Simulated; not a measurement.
## C2H4F2Ge: single-point calculation

The run: single-point calculation of C2H4F2Ge. Method and program: RKS PBE-D4/def2-TZVPP.

The geometry comes from this level: PBE0-D4/def2-TZVP. Figures and captions count atoms from 1; the log counts them from 0 in places.

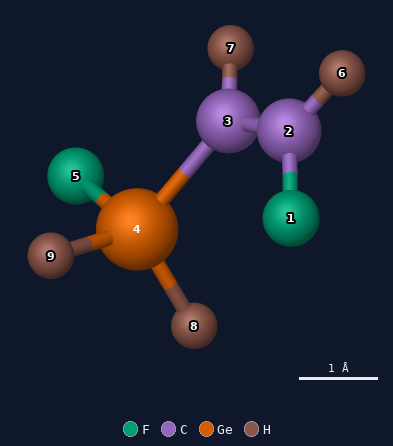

Fig. 1: The input geometry (ball-and-stick view, seen at a tilt; atoms are numbered from 1 in the order of the input). Sticks mark near contacts.

**Input file**
```yaml
crystal:
  periodic: [false, false, false]
  atoms:
    - {symbol: F, position_ang: [1.031576, 0.540383, 1.789441]}
    - {symbol: C, position_ang: [1.416866, 0.550840, 0.504754]}
    - {symbol: C, position_ang: [0.605716, 0.163228, -0.458362]}
    - {symbol: Ge, position_ang: [-1.194247, -0.451679, -0.137000]}
    - {symbol: F, position_ang: [-1.805878, -0.821567, -1.728564]}
    - {symbol: H, position_ang: [2.436075, 0.906667, 0.397716]}
    - {symbol: H, position_ang: [0.978543, 0.195999, -1.475536]}
    - {symbol: H, position_ang: [-1.261093, -1.761620, 0.658334]}
    - {symbol: H, position_ang: [-2.119057, 0.631651, 0.432218]}
basis:
  gaussian: {orbitals: def2-TZVPP}
hamiltonian: {xc: pbe, dispersion: d4}
output: {forces: true, orbitals: {seedname: orbitals}}
```

Hardware: 4 threads of Arm Neoverse V1, 23 GiB of memory available, shared host.

Launched with:
```bash
dft run in.yaml --threads 4 --pin off --events-out ev --progress --plain --max-ram 10444MiB
```

**Output**
```
Functional definition: PBE
  name "PBE"
  cite "Perdew, Burke & Ernzerhof, Phys. Rev. Lett. 77, 3865 (1996) doi:10.1103/PhysRevLett.77.3865"
  parent pbe
  parameter kappa = 0.804
  parameter beta = 0.06672455060314922
  exchange = pbe_x(kappa = kappa, mu = beta*pi^2/3)
  correlation = pbe_c(beta = beta)
1266 factors; their error is unknown
mean field evaluation 1: about -64068.2004 eV, gradient 7.2e1 eV
mean field evaluation 2: about -64047.1198 eV, gradient 1.2e2 eV
mean field evaluation 4: about -64077.7991 eV, gradient 1.0e1 eV
mean field evaluation 8: about -64078.0010 eV, gradient 2.6e-1 eV
mean field evaluation 16: about -64077.9767 eV, gradient 6.5e-4 eV
mean field -64077.97667875 eV, -2354.8222093316 hartree, gradient 2.3e-5 eV, S^2 0.000000; 0 other end points of the search recorded, 0 dependent functions left out
the calculation of the forces begins
reference -64077.97671527 eV, -2354.8222106737 hartree; 33, 33 occupied and 195, 195 virtual orbitals, 1266 factors
Total energy: -64078.14295551 eV, -2354.8283198898 hartree
Atom 0 at     1.031576     0.540383     1.789441 Å, force    -0.177583     0.006434     0.709437 eV/Å
Atom 1 at     1.416866     0.550840     0.504754 Å, force     0.349586     0.112043    -0.141886 eV/Å
Atom 2 at     0.605716     0.163228    -0.458362 Å, force    -0.239174    -0.117822    -0.320455 eV/Å
Atom 3 at    -1.194247    -0.451679    -0.137000 Å, force     0.124133     0.080972     0.383679 eV/Å
Atom 4 at    -1.805878    -0.821567    -1.728564 Å, force    -0.231565    -0.136672    -0.565781 eV/Å
Atom 5 at     2.436075     0.906667     0.397716 Å, force     0.249196     0.086938    -0.026882 eV/Å
Atom 6 at     0.978543     0.195999    -1.475536 Å, force     0.051955    -0.003876    -0.222628 eV/Å
Atom 7 at    -1.261093    -1.761620     0.658334 Å, force    -0.010470    -0.161443     0.106158 eV/Å
Atom 8 at    -2.119057     0.631651     0.432218 Å, force    -0.116078     0.133426     0.078359 eV/Å
Dipole moment:     0.349751     0.139453     0.157313 e Å
```

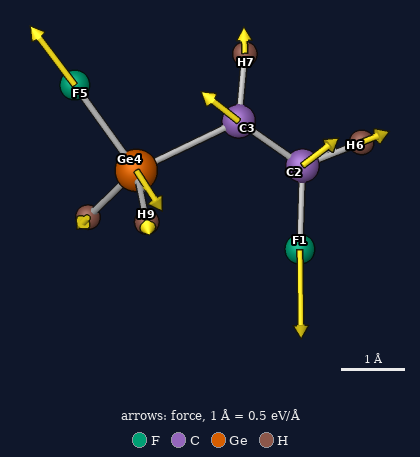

Fig. 2: Forces on the atoms as yellow arrows (ball-and-stick view, seen at a tilt; atoms are numbered from 1 in the order of the input). The largest act on F1 (0.73 eV/Å); F5 (0.63 eV/Å); C3 (0.42 eV/Å); Ge4 (0.41 eV/Å), among others. The geometry is not a stationary point of this energy.

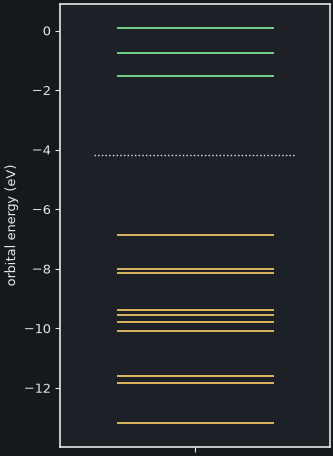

Fig. 3: Orbital energies near the frontier; the dotted line parts filled from empty levels, and levels within 0.02 eV of each other stand side by side. Highest filled −6.86 eV, lowest empty −1.53 eV, 5.33 eV apart.

**Summary**

```json
{"quantity": "outcome", "value": "converged"}
{"quantity": "total energy", "value": "−64078.1430 eV"}
{"quantity": "mean-field energy", "value": "−64077.9767 eV"}
{"quantity": "dispersion energy", "value": "−0.1662 eV"}
{"quantity": "SCF solution under orbital rotations", "value": "stable"}
{"quantity": "HOMO", "value": "−6.86 eV"}
{"quantity": "LUMO", "value": "−1.53 eV"}
{"quantity": "largest force (length of the vector)", "value": "0.731 eV/Å"}
{"quantity": "dipole moment", "value": "1.96 D"}
{"quantity": "wall time", "value": "2.4 s (CPU time 8.5 s)"}
{"quantity": "peak memory", "value": "0.28 GiB"}
```
